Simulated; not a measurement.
**CdSe (P6_3mc) as a reference phase**

A reference phase for chemical potentials: CdSe (P6_3mc).

Main program and level: unnamed code; plane-wave PAW DFT, r2SCAN; relaxation of a reference phase for chemical potentials; PAW set soft_1.

### 1. Set-up

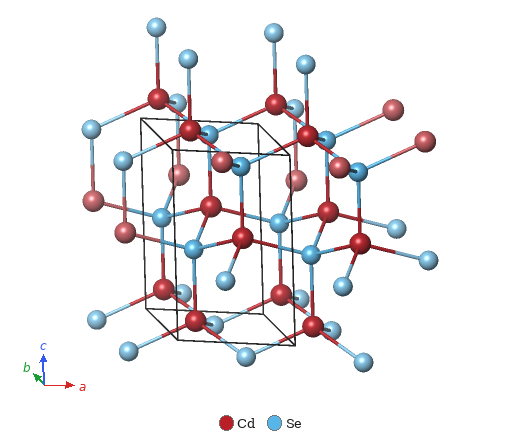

The cell as given, slightly off an axis (cadmium red, selenium blue). 2×2×1 cells are drawn. Some periodic images of atoms are drawn too.

### 2. Reference phase

Cell and atoms are relaxed together, until forces and stress fall under their thresholds.

The input, r2scan/input.yaml:

```yaml
crystal:
  lattice:
    - [4.3460854, 0.0, 0.0]
    - [-2.1730427, 3.7638203, 0.0]
    - [0.0, 0.0, 7.0898399]
  atoms:
    - { symbol: Cd, position: [0.66666667, 0.33333333, 0.49995336] }
    - { symbol: Cd, position: [0.33333333, 0.66666667, 0.99995336] }
    - { symbol: Se, position: [0.66666667, 0.33333333, 0.87590664] }
    - { symbol: Se, position: [0.33333333, 0.66666667, 0.37590664] }
basis:
  ecutwfc: 500
  xc_grid: 2
hamiltonian:
  xc: r2scan
  pseudopotentials: { kind: paw, paw: { folder: soft_1 } }
kpoints:
  mp_grid: { grid: [7, 7, 4] }
scf:
  occupations: { method: fermi_dirac, width: 0.01 }
  max_iter: 150
output:
  forces: true
  stress: true
relax:
  f_tol: 0.01
  max_steps: 60
  cell: {}
checkpoint:
  write: "../r2scan.run"
  compress: false
  write_wavefunctions: false
  write_every: 100000
```

The run is started by

```sh
$ dft run input.yaml --threads 4 --pin off --max-ram 6594MiB --backend cpu --events-out ev --progress --plain --runs-dir out
```

Numbers of over 12 decimals in the logs are rounded to 6 here.

The log of the run:

```text
[... repeated set-up lines and file paths are left out, and long positions are rounded to six places ...]
Engine: dft, x86_64-unknown-linux-gnu
Pseudopotentials: kind: paw
Pseudopotential: Cd, paw, valence charge 20, recommended cutoff 500 eV (meta_gga), soft_1/Cd.paw
Pseudopotential: Se, paw, valence charge 16, recommended cutoff 500 eV (meta_gga), soft_1/Se.paw
Functional definition: r2SCAN
  parameter k0 = 0.174
  parameter k1 = 0.065
  parameter a1 = 4.9479
  exchange = r2scan_x(k0 = k0, k1 = k1, a1 = a1)
  correlation = r2scan_c
Crystal: 4 atoms, lattice volume = 115.975 Å³
Basis set: ecut = 500 eV, 2875 PW (Γ), exchange–correlation on 64×64×108 points (8 copies of the dense FFT grid, shifted against one another)
Bands: 44, of which v1, the nominal top of the filled ones, is band 36 counted from 1 (35 counted from 0)
Symmetry: 12 space group operations
Space group: P63mc (ITA 186), of the structure as read, at distance tolerance 4.9e-5 Å
k-points: 24 of 196 (time reversal used)
Non-local potential: Cd, projectors of the file, l = 0: 3, l = 1: 2, l = 2: 2, l = 3: 1
Non-local potential: Se, projectors of the file, l = 0: 2, l = 1: 2, l = 2: 3, l = 3: 1
PAW form: soft (Blöchl's): semilocal exchange-correlation on the pseudo side does not see the compensation charge
PAW frozen core: Cd, regenerated for the run's functional (the file was generated under x = pbe(κ = 0.804, μ = 0.219515), c = pbe(β = 0.066725))
PAW frozen core: Se, regenerated for the run's functional (the file was generated under x = pbe(κ = 0.804, μ = 0.219515), c = pbe(β = 0.066725))
PAW one-centre angular grid: Cd, 590 points (default); XC on 160 Gauss nodes
PAW one-centre angular grid: Se, 590 points (default); XC on 160 Gauss nodes
Initial density: superposition of atomic densities (chi_scale 0.1, normalization cell, long waves kept (reshape's long-wave potential 0.00 eV rms))
Initial wavefunctions: pseudopotential atomic-orbital guess
Functional: x = r2scan, c = r2scan; τ floored in thin density (d = 2e-4 eV/Å³)
SCF iter   1: F=—  HF=-27496.600012 eV  |F-HF|=—  |Δ(HF+E_count)|=         —  Δρ=5.12e-2  dr2=2.71e0  dr2_τ=5.34e-3  ethr=3.10e-3  ⟨swp⟩=6.4  Hψ=3937  notcnv=0
preconditioner: auto → Resta (q_TF=auto, 2.520 Å⁻¹)  ε∞=3.4  [insulator: Δε(μ)=0.637 eV  Ē_g=13.445 eV  σ=0.010 eV  W_gap=1.00  n_scr=34 (ndim 8)  ℏωp=20.7 eV  f_vac=0.174  D(μ)=0.00/eV (n_scr^D=0)  ε∞_Penn≈3.4]
SCF iter   2: F=—  HF=-27495.855617 eV  |F-HF|=—  |Δ(HF+E_count)|=   7.44e-1  Δρ=2.00e-2  dr2=3.14e-1  dr2_τ=2.88e-2  ethr=3.10e-3  ⟨swp⟩=3.0  Hψ=1822  notcnv=0  defer=71
SCF iter   3: F=—  HF=-27495.820399 eV  |F-HF|=—  |Δ(HF+E_count)|=   3.52e-2  Δρ=8.24e-3  dr2=5.11e-2  dr2_τ=5.69e-4  ethr=4.36e-4  ⟨swp⟩=3.8  Hψ=2070  notcnv=0  defer=50
automatic band count: iteration 3 solves 43 bands in place of 44: the levels show a gap, and the empty bands left out lie too high to hold charge; the band table lists the bands solved (type scf.n_extra_bands for more)
SCF iter   4: F=—  HF=-27495.821987 eV  |F-HF|=—  |Δ(HF+E_count)|=   1.59e-3  Δρ=1.11e-3  dr2=2.75e-3  dr2_τ=4.51e-5  ethr=7.10e-5  ⟨swp⟩=2.5  Hψ=1944  notcnv=0  defer=53
SCF iter   5: F=—  HF=-27495.821956 eV  |F-HF|=—  |Δ(HF+E_count)|=   3.08e-5  Δρ=5.55e-4  dr2=3.55e-4  dr2_τ=1.86e-5  ethr=3.82e-6  ⟨swp⟩=2.0  Hψ=1766  notcnv=0  defer=29
automatic band count: iteration 5 solves 42 bands in place of 43: the levels show a gap, and the empty bands left out lie too high to hold charge; the band table lists the bands solved (type scf.n_extra_bands for more)
SCF iter   6: F=—  HF=-27495.822064 eV  |F-HF|=—  |Δ(HF+E_count)|=   1.08e-4  Δρ=1.92e-4  dr2=5.54e-5  dr2_τ=1.48e-6  ethr=4.93e-7  ⟨swp⟩=2.0  Hψ=1729  notcnv=0  defer=29
SCF iter   7: F=—  HF=-27495.822125 eV  |F-HF|=—  |Δ(HF+E_count)|=   6.10e-5  Δρ=3.96e-5  dr2=1.87e-6  dr2_τ=3.08e-8  ethr=7.70e-8  ⟨swp⟩=2.0  Hψ=1421  notcnv=0  defer=29
SCF iter   8: F=-27495.822127 eV  HF=-27495.822127 eV  |F-HF|=4.49e-8  |Δ(HF+E_count)|=   1.64e-6  Δρ=6.64e-6  dr2=6.01e-8  dr2_τ=2.26e-9  ethr=1.39e-10  ⟨swp⟩=3.0  Hψ=4457  notcnv=0
SCF 1 converged in 8 iterations: F = -27495.822127 eV  dr2 = 6.01e-8
  greatest PAW one-centre occupation: 1.002 electrons in one spin orbital (limit 2), on the Cd atom at site 1 (counted from 0), in its partial waves of l = 0
relax step   1: F+E_penalty+E_count = -27495.82212681 eV  Δ(F+E_penalty+E_count) = +0.000e0 eV  max|allowed force component| = 2.919e-3 eV/Å  Δτ_max = 0.0000 Å  P = -0.224 GPa  Ω = 115.975 Å³  (8 SCF iters, dr2 threshold 1.00e-7 eV, accepted)
[... the SCF cycles and remarks between the steps are left out from here to the last step ...]
relax step   2: F+E_penalty+E_count = -27495.82264809 eV  Δ(F+E_penalty+E_count) = -5.213e-4 eV  max|allowed force component| = 2.201e-4 eV/Å  Δτ_max = 0.0001 Å  P = +0.110 GPa  Ω = 115.219 Å³  energy of the carried Pulay correction = +2.448e-4 eV  (5 SCF iters, dr2 threshold 1.55e-7 eV, accepted)
relax step   3: F+E_penalty+E_count = -27495.82265264 eV  Δ(F+E_penalty+E_count) = -4.558e-6 eV  max|allowed force component| = 3.223e-4 eV/Å  Δτ_max = 0.0000 Å  P = -0.001 GPa  Ω = 115.467 Å³  energy of the carried Pulay correction = +1.643e-4 eV  (5 SCF iters, dr2 threshold 3.37e-8 eV, accepted)
Initial wavefunctions: pseudopotential atomic-orbital guess (no wavefunctions were taken with the density)
iter 1 solved again at ethr=7.87e-8 eV; its pass at ethr=3.10e-3 eV (dr2=5.67e-5 eV) is discarded
SCF iter   1: F=—  HF=-27495.822476 eV  |F-HF|=—  |Δ(HF+E_count)|=         —  Δρ=9.94e-6  dr2=1.62e-8  dr2_τ=1.37e-7  ethr=7.87e-8  ⟨swp⟩=3.2  Hψ=6755  notcnv=0
SCF iter   2: F=—  HF=-27495.822480 eV  |F-HF|=—  |Δ(HF+E_count)|=   4.02e-6  Δρ=5.32e-6  dr2=5.66e-9  dr2_τ=1.87e-9  ethr=2.25e-11  ⟨swp⟩=2.1  Hψ=1922  notcnv=0
SCF iter   3: F=—  HF=-27495.822480 eV  |F-HF|=—  |Δ(HF+E_count)|=   8.00e-9  Δρ=5.50e-7  dr2=4.47e-10  dr2_τ=3.77e-11  ethr=7.86e-12  ⟨swp⟩=2.0  Hψ=1920  notcnv=0
SCF iter   4: F=—  HF=-27495.822480 eV  |F-HF|=—  |Δ(HF+E_count)|=  2.26e-10  Δρ=2.79e-7  dr2=1.16e-10  dr2_τ=2.53e-12  ethr=1.00e-12  ⟨swp⟩=2.0  Hψ=1280  notcnv=0
SCF iter   5: F=-27495.822480 eV  HF=-27495.822480 eV  |F-HF|=2.18e-11  |Δ(HF+E_count)|=  8.73e-11  Δρ=6.78e-8  dr2=5.06e-12  dr2_τ=6.04e-13  ethr=1.00e-12  ⟨swp⟩=4.0  Hψ=3317  notcnv=0
SCF 4 converged in 5 iterations: F = -27495.822480 eV  dr2 = 5.06e-12
relax step   4: F+E_penalty+E_count = -27495.82247993 eV  Δ(F+E_penalty+E_count) = +1.727e-4 eV  max|allowed force component| = 3.231e-4 eV/Å  Δτ_max = 0.0000 Å  P = -0.001 GPa  Ω = 115.467 Å³  stress off target by 2.44e-3 GPa  SCF on the basis re-selected at this cell (its energy is not comparable with the rows above)  (5 SCF iters)
basis re-selected at this cell: Δ(F+E_penalty+E_count) = +1.727e-4 eV, ΔP = -0.000 GPa vs the last step (what re-selecting the basis moved, of the pressure what is left beyond the Pulay correction that the steps carried, after the strain that the cell walked [...]
SCF converged after 5 iterations
Free energy (F): -27495.822480 eV
Harris-Foulkes:  -27495.822480 eV  (|F-HF|=2.18e-11)
Internal energy: -27495.822480 eV  (E = F + TS)
E sigma→0 (E₀):  -27495.822480 eV
Fermi energy:    7.190261 eV
--- Per-component energies (eV) ---
  E_band       = -1890.517073
  E_kinetic    = 1103.113500
  E_local      = -13401.968917  (includes V_loc(G=0)·N_el)
  E_nonlocal   = -465.006437
  E_hartree    = 6510.673819
  E_xc         = -458.621593
  E_vxc        = -627.308687  (∫ρ·V_xc dr)
  E_paw        = -12527.727436  (= ΣΔE_a)
  E_vpaw       = -1560.082090  (= ΣTr[D̂ρ^β])
  E_aug_tail   = 0.000016  (compensation charges beyond the density's cutoff)
  E_vtau       = 39.387657  (kinetic-family band-sum trace: ∫τ·v_τ [+ j·A + Jᵃ·Aᵃ] dr)
  E_ewald      = -8251.626382
  E_core_change = -4.659049  (= ΣΔE_core)
  E_smearing   = -0.000000  (= −TS)
  E_closure    = 0.000000  (closes the sum)
  Σ components = -27495.822480   (vs F -27495.822480, Δ=0.00e0)
--- Forces (eV/Å), atoms counted from 1 ---
  atom   1  Cd     0.00000000     0.00000000    -0.00006030
  atom   2  Cd     0.00000000    -0.00000000    -0.00006030
  atom   3  Se     0.00000000     0.00000000    -0.00070656
  atom   4  Se     0.00000000    -0.00000000    -0.00070656
  max |Σ_I F_I| component: 1.53e-3 eV/Å
--- Stress (GPa, compression-positive) ---
       -0.000239       0.000000       0.000000
        0.000000      -0.000239       0.000000
        0.000000       0.000000      -0.002440
  P = ⅓ Tr σ = -0.0010 GPa (-0.010 kbar)
--- Relaxed structure (3 steps of the walk, 3 accepted, 1 SCFs on fresh bases) ---
  F+E_penalty+E_count = -27495.82247993 eV   max|allowed force component| = 3.231e-4 eV/Å   (the final SCF, on the basis selected at the relaxed cell)
  cell:  # Å, volume = 115.4671 Å³
    - [4.340237, 2.1644426906350382e-19, 0]
    - [-2.170118, 3.758755, 0]
    - [0, 0, 7.077838]
  atoms:
    - { symbol: Cd, position: [0.666667, 0.333333, 0.499966] }
    - { symbol: Cd, position: [0.333333, 0.666667, 0.999966] }
    - { symbol: Se, position: [0.666667, 0.333333, 0.875894] }
    - { symbol: Se, position: [0.333333, 0.666667, 0.375894] }
```

It took 12 s on 4 threads of Intel Xeon Platinum 8488C (Sapphire Rapids), shared host; peak memory 0.58 GiB; 43 s of CPU time.

Relaxation path:

| step | energy less that of the first step (eV) | largest force component (eV/Å) | pressure (GPa) | volume (Å³) |
| --- | --- | --- | --- | --- |
| 1 | 0.0000 | 0.0029 | -0.22 | 115.97 |
| 2 | -0.0005 | 0.0002 | 0.11 | 115.22 |
| 3 | -0.0005 | 0.0003 | 0.00 | 115.47 |
| 4* | -0.0004 | 0.0003 | 0.00 | 115.47 |

Relaxation steps marked * repeat the geometry before them on a plane-wave basis chosen anew for their cell, so energy and pressure can jump there.

Forces are held to the 12 operations that the run works with; a distortion that breaks them can't arise in this run.

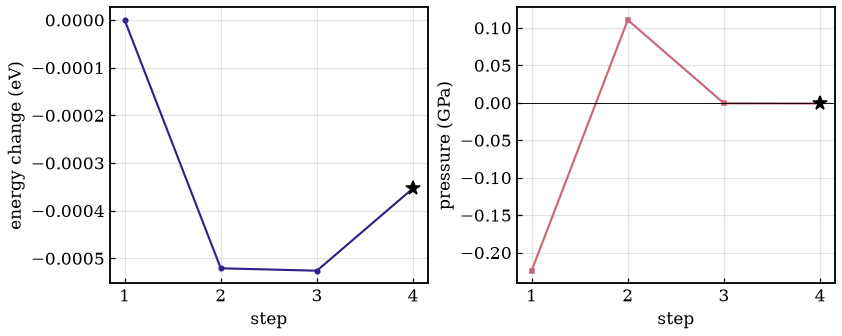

Energy and pressure along the relaxation. Stars mark steps on a basis chosen anew.

| conventional cell, symmetrised | before | after | change |
| --- | --- | --- | --- |
| a (Å) | 4.346 | 4.340 | -0.1 % |
| b (Å) | 4.346 | 4.340 | -0.1 % |
| c (Å) | 7.090 | 7.078 | -0.2 % |
| volume (Å³/atom) | 28.99 | 28.87 | -0.4 % |

The relaxed structure:

```xyz
4
Lattice="4.3402 0.0000 0.0000 -2.1701 3.7588 0.0000 0.0000 0.0000 7.0778" Properties=species:S:1:pos:R:3 pbc="T T T"
Cd    2.1701    1.2529    3.5387
Cd    0.0000    2.5058    7.0776
Se    2.1701    1.2529    6.1994
Se    0.0000    2.5058    2.6605
```

Numbers from this step:

```
energy per atom on the program's zero : -6873.9556 eV
```

### 3. Results

```
formation energy from Cd (hcp) and Se (trigonal (grey) selenium) : -0.759 eV/atom
volume per atom, start and end                                   : 28.99 and 28.87 Å³
cell vectors at the end, lengths                                 : 4.340, 4.340, 7.078 Å
```

The cell shrank by 0.4 % in volume. The energy per atom is on the program's own zero and has a meaning only in differences between runs alike.

[Logs are printed without paths, hosts, clocks, repeated set-up lines and the standing remarks that a program may print on its own settings, such as how far it seeks lower states.]

[Elemental Th, Pa, Ac and Ra were run at their measured lattice, without relaxation.]

[Hosts, paths, dates, database ids (printed as entryN), source tags and the programs' standing remarks are cut or masked in the printed files.]
